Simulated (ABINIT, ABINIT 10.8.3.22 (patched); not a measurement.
## How the form of the self-energy moves the gap of NaF (Villiaumite)

Wanted: the gap of NaF (Villiaumite) under several approximations, with cost.

Main program and level: ABINIT 10.8.3.22 (patched build); PBEsol and many-body steps on it, plane waves.

### 1. Set-up

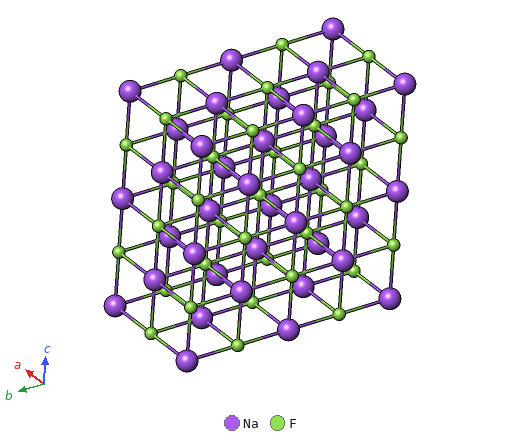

Start, viewed from a free direction; sodium purple, fluorine green. 1×2×2 cells are drawn. This picture shows the conventional cell, with its axes. Some periodic images of atoms are drawn too.

Structure file:

```cif
data_structure
_symmetry_space_group_name_H-M 'P 1'
_symmetry_Int_Tables_number 1
_cell_length_a 3.2810
_cell_length_b 3.2810
_cell_length_c 3.2810
_cell_angle_alpha 60.000
_cell_angle_beta 60.000
_cell_angle_gamma 60.000
_cell_volume 24.97
loop_
_atom_site_label
_atom_site_type_symbol
_atom_site_fract_x
_atom_site_fract_y
_atom_site_fract_z
_atom_site_occupancy
Na1 Na 0.00000 0.00000 0.00000 1
F2 F 0.50000 0.50000 0.50000 1
```

The cell and positions come from the Crystallography Open Database and are kept as given unless a step says otherwise.

### 2. Empty states on the mesh, 4×4×4 mesh, 46 bands

This step: ABINIT 10.8.3.22 (patched build); DFT, PBEsol, plane waves, norm-conserving pseudopotentials.

The sums over transitions need many empty states on a uniform mesh; this step solves for them.

File run.abi:

```
acell 3*1.0 Angstrom
rprim 
  -0.000000000000 2.320000000000 2.320000000000
  2.320000000000 -0.000000000000 2.320000000000
  2.320000000000 2.320000000000 -0.000000000000
ntypat 2
znucl 11 9
natom 2
typat 1 2
xred 
  0.000000000000 0.000000000000 0.000000000000
  0.500000000000 0.500000000000 0.500000000000
pp_dirpath "pseudos"
pseudos "Na.upf, F.upf"
ecut 38
ngkpt 4 4 4
nshiftk 1
shiftk 0 0 0
kptopt 1
chksymbreak 0
iscf -2
irdden 1
istwfk *1
nband 46
nbdbuf 4
tolwfr 1e-09
nstep 60
prtvol 0
indata_prefix "in"
outdata_prefix "out"
tmpdata_prefix "tmp"
```

Launch:

```
abinit run.abi > log
```

Numbers of over 12 decimals in the logs are rounded to 6 here.

The program printed:

```text
.Version 10.8.3.22 of ABINIT. v10.8.2 released Aug 2026.

 Symmetries : space group Fm -3 m (#225); Bravais cF (face-center cubic)
[... echo of the input left out ...]
== DATASET  1 ==================================================================
-   mpi_nproc: 1, omp_nthreads: -1 (-1 if OMP is not activated)

--- !DatasetInfo
iteration_state: {dtset: 1, }
dimensions: {natom: 2, nkpt: 8, mband: 46, nsppol: 1, nspinor: 1, nspden: 1, mpw: 1917, }
cutoff_energies: {ecut:  38.0, pawecutdg:  -1.0, }
[...]
1.71396    1.75774    1.86203    1.86203    1.88699    1.88699    1.88699    2.19636
   2.19636    2.32142    2.32142    2.32142    2.41339    2.41339    2.41339    2.59027
   2.59027    2.59027    2.63287    2.63287    2.63287    2.68013
 prteigrs : prtvol=0 or 1, do not print more k-points.

== END DATASET(S) ==============================================================
================================================================================

 -outvars: echo values of variables after computation  --------
            nband          46
             nkpt           8
          spgroup         225
 [... the other variables as echoed above ...]

 Calculation completed.
```

Elapsed: 9.5 s, on 1 MPI rank of Arm Neoverse V2, shared host; peak memory 0.07 GiB.

Numbers from this step:

```yaml
gap: 6.181 eV
k_of_the_valence_top: 0, 0, 0
k_of_the_conduction_bottom: 0, 0, 0
least_direct_gap: 6.181 eV
k_points_computed: 8
lowest_point_of_the_top_converged_band_above_the_valence_top: 67.0480 eV
```

On this mesh the gap is 6.181 eV.

The density comes from a self-consistent run that is not shown.

### 3. Screening, 4×4×4 mesh, 42 bands, screening to 152.4 eV

The RPA dielectric matrix is built and inverted for each q.

This step: RPA screening on PBEsol, plane waves, norm-conserving pseudopotentials.

Changes to run.abi since step 2:

```diff
@@ -20,10 +20,11 @@
 chksymbreak 0
-iscf -2
-irdden 1
 istwfk *1
-nband 46
-nbdbuf 4
-tolwfr 1e-09
-nstep 60
-prtvol 0
+occopt 1
+irdwfk 1
+optdriver 3
+nband 42
+ecuteps 5.6
+inclvkb 2
+awtr 1
+symchi 1
 indata_prefix "in"
```

Launch:

```
abinit run.abi > log
```

The program printed:

```text
.Version 10.8.3.22 of ABINIT. v10.8.2 released Aug 2026.

 Symmetries : space group Fm -3 m (#225); Bravais cF (face-center cubic)
[... echo of the input left out ...]
== DATASET  1 ==================================================================
-   mpi_nproc: 1, omp_nthreads: -1 (-1 if OMP is not activated)

--- !DatasetInfo
iteration_state: {dtset: 1, }
dimensions: {natom: 2, nkpt: 8, mband: 42, nsppol: 1, nspinor: 1, nspden: 1, mpw: 1917, }
cutoff_energies: {ecut:  38.0, pawecutdg:  -1.0, }
electrons: {nelect:   1.60000000E+01, charge:   0.00000000E+00, occopt:   1.00000000E+00, tsmear:   1.00000000E-02, }

 SCREENING: Calculation of the susceptibility and dielectric matrices

 Based on a program developped by R.W. Godby, V. Olevano, G. Onida, and L. Reining.
 Incorporated in ABINIT by V. Olevano, G.-M. Rignanese, and M. Torrent.
.Using double precision arithmetic ; gwpc =  8

[... cell and pseudopotentials left out ...]
--------------------------------------------------------------------------------

 ==== K-mesh for the wavefunctions ====
 Number of points in the irreducible wedge :     8
[... list of points left out ...]
 Together with 48 symmetry operations and time-reversal symmetry
 yields    64 points in the full Brillouin Zone.

 ==== Q-mesh for the screening function ====
 Number of points in the irreducible wedge :     8
[... list of points left out ...]
 Together with 48 symmetry operations and time-reversal symmetry
 yields    64 points in the full Brillouin Zone.

 setmesh: FFT mesh size selected  =    24x   24x   24
          total number of points  =        13824

 vcoul_init : cutoff-mode = AUXILIARY_FUNCTION
 q-points for optical limit:   1
     1)      0.000010    0.000020    0.000030

- screening: taking advantage of time-reversal symmetry
- Maximum band index for partially occupied states nbvw = 8
- Remaining bands to be divided among processors   nbcw = 34
- Number of bands treated by each node ~34

 Number of electrons calculated from density =   16.0000; Expected =   16.0000
 average of density, n =  0.094936
 r_s =    1.3599
 omega_plasma =   29.7215 [eV]

 calculating chi0 at frequencies [eV] :
  1    0.000000E+00    0.000000E+00
  2    0.000000E+00    2.972147E+01

--------------------------------------------------------------------------------
  q-point number  1        q = ( 0.000000, 0.000000, 0.000000) [r.l.u.]
--------------------------------------------------------------------------------
[... chi0 elements left out ...]
 For q-point:  0.000010 0.000020 0.000030
  dielectric constant =   1.8196
  dielectric constant without local fields =   1.9093

  Average fulfillment of the sum rule on Im[epsilon] for q-point    1 :     37.96  [%]
[... wings left out ...]
  q-point number  2        q = ( 0.250000, 0.000000, 0.000000) [r.l.u.]
--------------------------------------------------------------------------------
[... chi0 elements left out ...]
  Average fulfillment of the sum rule on Im[epsilon] for q-point    2 :     54.23  [%]

 [... 6 further q-points ...]
```

Wall time 9.5 s (1 MPI rank); peak memory 0.15 GiB.

This step gave:

* ε∞ with local fields, on this mesh, along the program's q direction: 1.820
* the same without local fields: 1.909
* plasma frequency: 29.72 eV
* plane waves in the screening matrix: 113

Local fields lower ε∞ by 5 %. On a Γ-centred mesh this coarse the value itself is usually too large, while a short band sum pulls it down.

### 4. G0W0, Godby-Needs plasmon pole

The self-energy is evaluated for the states that the input lists, and the levels follow from it, in one-shot runs by the linearised quasiparticle equation.

This step: G0W0 on PBEsol, plane waves, norm-conserving pseudopotentials.

Changes to run.abi since step 3:

```diff
@@ -23,8 +23,15 @@
 irdwfk 1
-optdriver 3
+optdriver 4
 nband 42
+gwcalctyp 0
+ecutsigx 38
+symsigma 1
+nkptgw 1
+kptgw 
+  0.0000000000 0.0000000000 0.0000000000
+bdgw 
+  6 12
 ecuteps 5.6
-inclvkb 2
-awtr 1
-symchi 1
+irdscr 1
+ppmodel 1
 indata_prefix "in"
```

Launch:

```
abinit run.abi > log
```

The program printed:

```text
.Version 10.8.3.22 of ABINIT. v10.8.2 released Aug 2026.

 Symmetries : space group Fm -3 m (#225); Bravais cF (face-center cubic)
[... echo of the input left out ...]
== DATASET  1 ==================================================================
-   mpi_nproc: 1, omp_nthreads: -1 (-1 if OMP is not activated)

--- !DatasetInfo
iteration_state: {dtset: 1, }
dimensions: {natom: 2, nkpt: 8, mband: 42, nsppol: 1, nspinor: 1, nspden: 1, mpw: 1917, }
cutoff_energies: {ecut:  38.0, pawecutdg:  -1.0, }
electrons: {nelect:   1.60000000E+01, charge:   0.00000000E+00, occopt:   1.00000000E+00, tsmear:   1.00000000E-02, }

 SIGMA: Calculation of the GW corrections

 Based on a program developped by R.W. Godby, V. Olevano, G. Onida, and L. Reining.
 Incorporated in ABINIT by V. Olevano, G.-M. Rignanese, and M. Torrent.
.Using double precision arithmetic ; gwpc =  8

[... cell and pseudopotentials left out ...]
--------------------------------------------------------------------------------

 ==== K-mesh for the wavefunctions ====
 Number of points in the irreducible wedge :     8
[... list of points left out ...]
 Together with 48 symmetry operations and time-reversal symmetry
 yields    64 points in the full Brillouin Zone.

 ==== Q-mesh for screening function ====
 Number of points in the irreducible wedge :     8
[... list of points left out ...]
 Together with 48 symmetry operations and time-reversal symmetry
 yields    64 points in the full Brillouin Zone.

 vcoul_init : cutoff-mode = AUXILIARY_FUNCTION
 q-points for optical limit:   1
     1)      0.000010    0.000020    0.000030
 setmesh: FFT mesh size selected  =    36x   36x   36
          total number of points  =        46656

 Number of electrons calculated from density =   16.0000; Expected =   16.0000
 average of density, n =  0.094936
 r_s =    1.3599
 omega_plasma =   29.7215 [eV]

 === KS Band Gaps ===
  >>>> For spin  1
   Minimum direct gap =   6.1803 [eV], located at k-point      :   0.0000  0.0000  0.0000
   Fundamental gap    =   6.1803 [eV], Top of valence bands at :   0.0000  0.0000  0.0000
                                       Bottom of conduction at :   0.0000  0.0000  0.0000
 SIGMA fundamental parameters:
 PLASMON POLE MODEL  1
 number of plane-waves for SigmaX                 1917
 number of plane-waves for SigmaC and W            113
 number of plane-waves for wavefunctions          1917
 number of bands                                    42
 number of independent spin polarizations            1
 number of spinorial components                      1
 number of k-points in IBZ                           8
 number of q-points in IBZ                           8
 number of symmetry operations                      48
 number of k-points in BZ                           64
 number of q-points in BZ                           64
 number of frequencies for dSigma/dE                 9
 frequency step for dSigma/dE [eV]                0.25
 number of omega for Sigma on real axis              0
 max omega for Sigma on real axis  [eV]           0.00
 zcut for avoiding poles [eV]                     0.10

 EPSILON^-1 parameters (SCR file):
 dimension of the eps^-1 matrix on file            113
 dimension of the eps^-1 matrix used               113
 number of plane-waves for wavefunctions          1917
 number of bands                                    42
 number of q-points in IBZ                           8
 number of frequencies                               2
 number of real frequencies                          1
 number of imag frequencies                          1

 matrix elements of self-energy operator (all in [eV])

 Perturbative Calculation

--- !SelfEnergy_ee
iteration_state: {dtset: 1, }
kpoint     : [   0.000,    0.000,    0.000, ]
spin       : 1
KS_gap     :    6.180
QP_gap     :   10.439
Delta_QP_KS:    4.259
data: !SigmaeeData |
     Band     E0 <VxcDFT>   SigX SigC(E0)      Z dSigC/dE  Sig(E)    E-E0       E
        6  -1.485 -22.214 -30.057   4.710   0.823  -0.216 -24.791  -2.577  -4.062
        7  -1.485 -22.214 -30.057   4.710   0.823  -0.216 -24.791  -2.577  -4.062
        8  -1.485 -22.214 -30.057   4.710   0.823  -0.216 -24.791  -2.577  -4.062
        9   4.696  -9.609  -5.258  -2.491   0.904  -0.106  -7.927   1.682   6.377
       10  17.416  -7.362  -2.141  -2.970   0.908  -0.101  -5.318   2.044  19.460
       11  17.416  -7.362  -2.141  -2.970   0.908  -0.101  -5.318   2.044  19.460
       12  17.416  -7.362  -2.141  -2.970   0.908  -0.101  -5.318   2.044  19.460

== END DATASET(S) ==============================================================
================================================================================

 -outvars: echo values of variables after computation  --------
           etotal      0.0000000000E+00
            nband          42
             nkpt           8
          spgroup         225
 [... the other variables as echoed above ...]

 Calculation completed.
```

Elapsed: 3.1 s, on 1 MPI rank; peak memory 0.16 GiB.

This step gave:

- G0W0 gap on the points computed: 10.44 eV
- starting gap on the mesh: 6.181 eV
- k of the valence top: 0, 0, 0
- k of the conduction bottom: 0, 0, 0
- Z at the valence top: 0.823
- Z at the conduction bottom: 0.904
- least direct G0W0 gap on the computed points: 10.44 eV

The gap on the mesh goes from 6.18 eV to 10.44 eV, a correction of +4.26 eV.

### 5. G0W0, Hybertsen-Louie plasmon pole

Changes to run.abi since step 4:

```diff
@@ -35,3 +35,3 @@
 irdscr 1
-ppmodel 1
+ppmodel 2
 indata_prefix "in"
```

Launch:

```
abinit run.abi > log
```

The program printed:

```text
.Version 10.8.3.22 of ABINIT. v10.8.2 released Aug 2026.

 Symmetries : space group Fm -3 m (#225); Bravais cF (face-center cubic)
[... echo of the input left out ...]
== DATASET  1 ==================================================================
-   mpi_nproc: 1, omp_nthreads: -1 (-1 if OMP is not activated)

--- !DatasetInfo
iteration_state: {dtset: 1, }
dimensions: {natom: 2, nkpt: 8, mband: 42, nsppol: 1, nspinor: 1, nspden: 1, mpw: 1917, }
cutoff_energies: {ecut:  38.0, pawecutdg:  -1.0, }
electrons: {nelect:   1.60000000E+01, charge:   0.00000000E+00, occopt:   1.00000000E+00, tsmear:   1.00000000E-02, }

 SIGMA: Calculation of the GW corrections

 Based on a program developped by R.W. Godby, V. Olevano, G. Onida, and L. Reining.
 Incorporated in ABINIT by V. Olevano, G.-M. Rignanese, and M. Torrent.
.Using double precision arithmetic ; gwpc =  8

[... cell and pseudopotentials left out ...]
--------------------------------------------------------------------------------

 ==== K-mesh for the wavefunctions ====
 Number of points in the irreducible wedge :     8
[... list of points left out ...]
 Together with 48 symmetry operations and time-reversal symmetry
 yields    64 points in the full Brillouin Zone.

 ==== Q-mesh for screening function ====
 Number of points in the irreducible wedge :     8
[... list of points left out ...]
 Together with 48 symmetry operations and time-reversal symmetry
 yields    64 points in the full Brillouin Zone.

 vcoul_init : cutoff-mode = AUXILIARY_FUNCTION
 q-points for optical limit:   1
     1)      0.000010    0.000020    0.000030
 setmesh: FFT mesh size selected  =    36x   36x   36
          total number of points  =        46656

 Number of electrons calculated from density =   16.0000; Expected =   16.0000
[...]
number of q-points in BZ                           64
 number of frequencies for dSigma/dE                 9
 frequency step for dSigma/dE [eV]                0.25
 number of omega for Sigma on real axis              0
 max omega for Sigma on real axis  [eV]           0.00
 zcut for avoiding poles [eV]                     0.10

 EPSILON^-1 parameters (SCR file):
 dimension of the eps^-1 matrix on file            113
 dimension of the eps^-1 matrix used               113
 number of plane-waves for wavefunctions          1917
 number of bands                                    42
 number of q-points in IBZ                           8
 number of frequencies                               2
 number of real frequencies                          1
 number of imag frequencies                          1

 matrix elements of self-energy operator (all in [eV])

 Perturbative Calculation

--- !SelfEnergy_ee
iteration_state: {dtset: 1, }
kpoint     : [   0.000,    0.000,    0.000, ]
spin       : 1
KS_gap     :    6.180
QP_gap     :   11.363
Delta_QP_KS:    5.183
data: !SigmaeeData |
     Band     E0 <VxcDFT>   SigX SigC(E0)      Z dSigC/dE  Sig(E)    E-E0       E
        6  -1.485 -22.214 -30.057   3.755   0.912  -0.097 -25.942  -3.728  -5.213
        7  -1.485 -22.214 -30.057   3.755   0.912  -0.097 -25.942  -3.728  -5.213
        8  -1.485 -22.214 -30.057   3.755   0.912  -0.097 -25.942  -3.728  -5.213
        9   4.696  -9.609  -5.258  -2.801   0.938  -0.066  -8.154   1.455   6.150
       10  17.416  -7.362  -2.141  -3.126   0.940  -0.064  -5.392   1.969  19.386
       11  17.416  -7.362  -2.141  -3.126   0.940  -0.064  -5.392   1.969  19.386
       12  17.416  -7.362  -2.141  -3.126   0.940  -0.064  -5.392   1.969  19.386

== END DATASET(S) ==============================================================
================================================================================

 -outvars: echo values of variables after computation  --------
           etotal      0.0000000000E+00
            nband          42
             nkpt           8
          spgroup         225
 [... the other variables as echoed above ...]

 Calculation completed.
```

The job ended after 3 s (1 MPI rank; peak memory 0.15 GiB).

This step gave:

```
G0W0 gap on the points computed              : 11.36 eV
starting gap on the mesh                     : 6.181 eV
k of the valence top                         : 0, 0, 0
k of the conduction bottom                   : 0, 0, 0
Z at the valence top                         : 0.912
Z at the conduction bottom                   : 0.938
least direct G0W0 gap on the computed points : 11.36 eV
```

Against G0W0 in ABINIT (4×4×4 mesh, 42 bands, screening to 152.4 eV, Godby-Needs plasmon pole), the gap moves by +0.924 eV.

### 6. G0W0, von der Linden-Horsch plasmon pole

Changes to run.abi since step 5:

```diff
@@ -35,3 +35,3 @@
 irdscr 1
-ppmodel 2
+ppmodel 3
 indata_prefix "in"
```

Launch:

```
abinit run.abi > log
```

The program printed:

```text
.Version 10.8.3.22 of ABINIT. v10.8.2 released Aug 2026.

 Symmetries : space group Fm -3 m (#225); Bravais cF (face-center cubic)
[... echo of the input left out ...]
== DATASET  1 ==================================================================
-   mpi_nproc: 1, omp_nthreads: -1 (-1 if OMP is not activated)

--- !DatasetInfo
iteration_state: {dtset: 1, }
dimensions: {natom: 2, nkpt: 8, mband: 42, nsppol: 1, nspinor: 1, nspden: 1, mpw: 1917, }
cutoff_energies: {ecut:  38.0, pawecutdg:  -1.0, }
[...]
10  17.416  -7.362  -2.141  -3.156   0.950  -0.053  -5.400   1.962  19.378
       11  17.416  -7.362  -2.141  -3.156   0.950  -0.053  -5.400   1.962  19.378
       12  17.416  -7.362  -2.141  -3.156   0.950  -0.053  -5.400   1.962  19.378

== END DATASET(S) ==============================================================
================================================================================

 -outvars: echo values of variables after computation  --------
           etotal      0.0000000000E+00
            nband          42
             nkpt           8
          spgroup         225
 [... the other variables as echoed above ...]

 Calculation completed.
```

It took 2.3 s on 1 MPI rank; peak memory 0.15 GiB.

Numbers from this step:

* G0W0 gap on the points computed: 10.71 eV
* starting gap on the mesh: 6.181 eV
* k of the valence top: 0, 0, 0
* k of the conduction bottom: 0, 0, 0
* least direct G0W0 gap on the computed points: 10.71 eV

Against G0W0 in ABINIT (4×4×4 mesh, 42 bands, screening to 152.4 eV, Godby-Needs plasmon pole), the gap moves by +0.271 eV.

### 7. G0W0, Engel-Farid plasmon pole

Changes to run.abi since step 6:

```diff
@@ -35,3 +35,3 @@
 irdscr 1
-ppmodel 3
+ppmodel 4
 indata_prefix "in"
```

Launch:

```
abinit run.abi > log
```

The program printed:

```text
.Version 10.8.3.22 of ABINIT. v10.8.2 released Aug 2026.

 Symmetries : space group Fm -3 m (#225); Bravais cF (face-center cubic)
[... echo of the input left out ...]
== DATASET  1 ==================================================================
-   mpi_nproc: 1, omp_nthreads: -1 (-1 if OMP is not activated)

--- !DatasetInfo
iteration_state: {dtset: 1, }
dimensions: {natom: 2, nkpt: 8, mband: 42, nsppol: 1, nspinor: 1, nspden: 1, mpw: 1917, }
cutoff_energies: {ecut:  38.0, pawecutdg:  -1.0, }
[...]
10  17.416  -7.362  -2.141  -3.021   0.913  -0.096  -5.354   2.007  19.424
       11  17.416  -7.362  -2.141  -3.021   0.913  -0.096  -5.354   2.007  19.424
       12  17.416  -7.362  -2.141  -3.021   0.913  -0.096  -5.354   2.007  19.424

== END DATASET(S) ==============================================================
================================================================================

 -outvars: echo values of variables after computation  --------
           etotal      0.0000000000E+00
            nband          42
             nkpt           8
          spgroup         225
 [... the other variables as echoed above ...]

 Calculation completed.
```

Elapsed: 2.3 s, on 1 MPI rank; peak memory 0.15 GiB.

Numbers from this step:

- G0W0 gap on the points computed: 10.47 eV
- starting gap on the mesh: 6.181 eV
- k of the valence top: 0, 0, 0
- k of the conduction bottom: 0, 0, 0
- least direct G0W0 gap on the computed points: 10.47 eV

Against G0W0 in ABINIT (4×4×4 mesh, 42 bands, screening to 152.4 eV, Godby-Needs plasmon pole), the gap moves by +0.028 eV.

[end of part 1 of 2]

[Paths, hosts, dates, memory and timing lines, banners, echoed tables and standing remarks are left out of the program output.]

[Logs are printed without paths, hosts, clocks, repeated set-up lines and the standing remarks that a program may print on its own settings, such as how far it seeks lower states.]

[Runs of the session that timed out or met a known fault of the program may be left out.]

[Hosts, paths, dates, database ids (printed as entryN), source tags and the programs' standing remarks are cut or masked in the printed files.]

[G0W0 gaps are taken among the corrected bands and points alone; a level outside them can change the order at an edge.]

[Where the unnamed code stands beside ABINIT at settings called matched, ABINIT's density can come from a denser mesh and the files from another edition; pairs whose starting gaps differed by over 0.03 eV were left out, so agreement reads better than it is.]
